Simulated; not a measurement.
## Be (P6_3/mmc, 2 atoms in the cell): heat capacity C_V against temperature, fitted and tested on a withheld row

System: Be (P6_3/mmc, 2 atoms in the cell), 2 Be in the cell. Cell as run: a = 2.257, b = 2.257, c = 3.553 Å, angles 90.0, 90.0, 120.0°, 2 atoms. From the study “Be (P6_3/mmc, 2 atoms in the cell): phonons and vibrational spectra”.

Method: DFT PBEsol, scalar-relativistic, plane waves, PAW. Settings shared by all rows: cutoff 420 eV, 24×24×12 k-mesh, 6×6×4 q-mesh, Methfessel-Paxton occupations, smearing width 0.2 eV. These are harmonic frequencies at zero temperature: anharmonic shifts, linewidths and thermal expansion are left out.

Harmonic thermodynamic functions per atom, from the density of states. Interpolated from a 6×6×4 q mesh.

The table, with one value held back:

| temperature (K) | heat capacity C_V (J/mol-atom/K) |
| --- | --- |
| 0 | 0.00 |
| 50 | 0.12 |
| 100 | 1.65 |
| 200 | 9.49 |
| 300 | 15.54 |
| 400 | 18.91 |
| 500 | 20.82 |
| 600 | 21.98 |
| 700 | ? |
| 800 | 23.21 |
| 900 | 23.56 |
| 1000 | 23.81 |

Choose a law, fit it, and give the withheld heat capacity C_V (temperature = 700 K).

**Law.** At high temperature the harmonic heat capacity approaches 3R as C_V = 3R (1 − Θ²/20T²), a straight line in 1/T², with Θ the second-moment Debye temperature. Only rows above 0.85 × 3R are used. In symbols, C_V = c0 + c1 (10⁴/T²), with heat capacity C_V in J/mol-atom/K.

**Fit.** Least squares on 4 rows: the means are 0.0164372 for 10⁴/T² and 23.14 for the value; the sums about the means are Sxx = 1.8745e-4 and Sxy = -0.0192434. So c1 = Sxy/Sxx = -102.66 and c0 = 23.14 − c1 × 0.0164372 = 24.8274.

| temperature (K) | 10⁴/T² | computed | fit | computed − fit |
| --- | --- | --- | --- | --- |
| 600 | 0.027778 | 21.98 | 21.976 | 0.004 |
| 800 | 0.015625 | 23.21 | 23.223 | -0.013 |
| 900 | 0.012346 | 23.56 | 23.560 | 0.000 |
| 1000 | 0.01 | 23.81 | 23.801 | 0.009 |

The intercept, 24.83, stands against 3R = 24.94 J/(mol K). From the slope, Θ = √(−20 × 10⁴ c1 / c0) = 909 K. The 1/T⁴ term that the line leaves out flattens the slope, so this Θ is somewhat low.

**Prediction.** At temperature = 700 K, 10⁴/T² = 0.020408, so the law predicts 22.732 J/mol-atom/K. The computed value is 22.71 J/mol-atom/K, 0.022 below the prediction (0.1 % of it). The row lies between fitted rows, so this is an interpolation. The miss is 2.7 times the rms residual of the fit, 0.008.

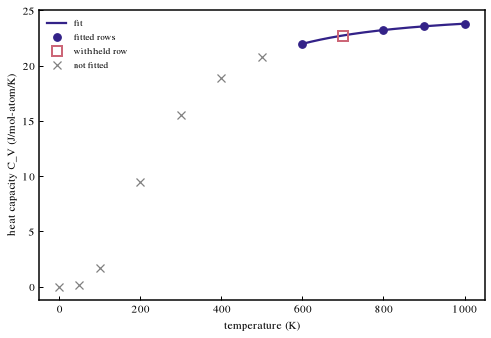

The rows, the fitted law and the withheld row.

Run time: 3.1 min on 4 threads of Arm Neoverse V1, shared host (DFPT phonons, PBEsol, Be, 2 atoms, k-mesh 24×24×12, cutoff 420 eV, q-mesh 6×6×4).

[Hosts, paths, dates, database ids (printed as entryN), source tags and the programs' standing remarks are cut or masked in the printed files.]
